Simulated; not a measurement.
# Band structure of NbTe₂

NbTe₂ in the trigonal space group P3̄m1, with a = 3.720 Å and c = 7.148 Å. The plot shows bands computed with LDA (a plane-wave cutoff of 420 eV and 12 × 12 × 4 k-points). Dots are the computed points. Zero is the Fermi level.

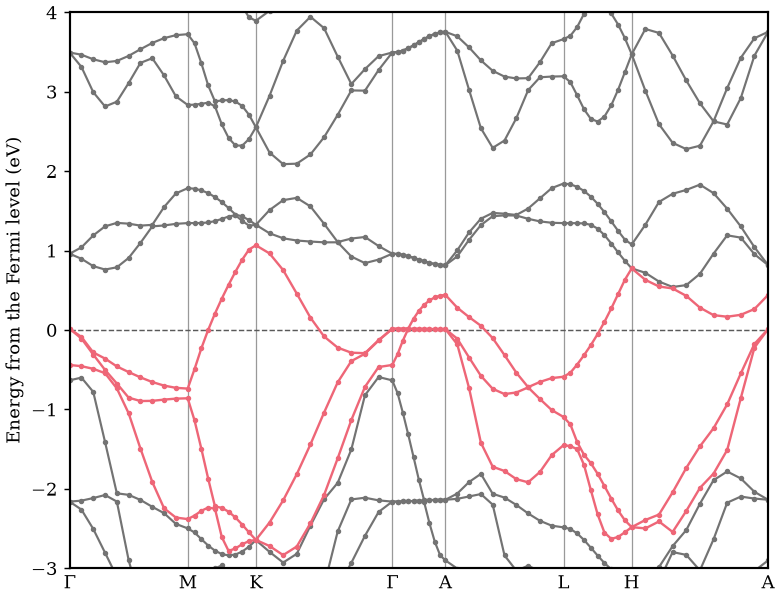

Three bands cross the Fermi level on these lines, so there is no gap. The lowest of them runs from −2.83 eV between K and Γ (about 20 % of the way from K) to 0.01 eV between Γ and A (about 30 % of the way from Γ). Another, higher up, runs from −2.64 eV at K to 0.01 eV at Γ. Spin–orbit coupling is left out; with Te in the crystal it would split and shift some of these bands, gaps included. The run says nothing on whether this crystal structure is the stable one.

Measured cost: 6.6 s on 4 threads of Arm Neoverse V1, shared host (SCF and bands, LDA, NbTe2, 3 atoms, k-mesh 12×12×4, cutoff 420 eV).
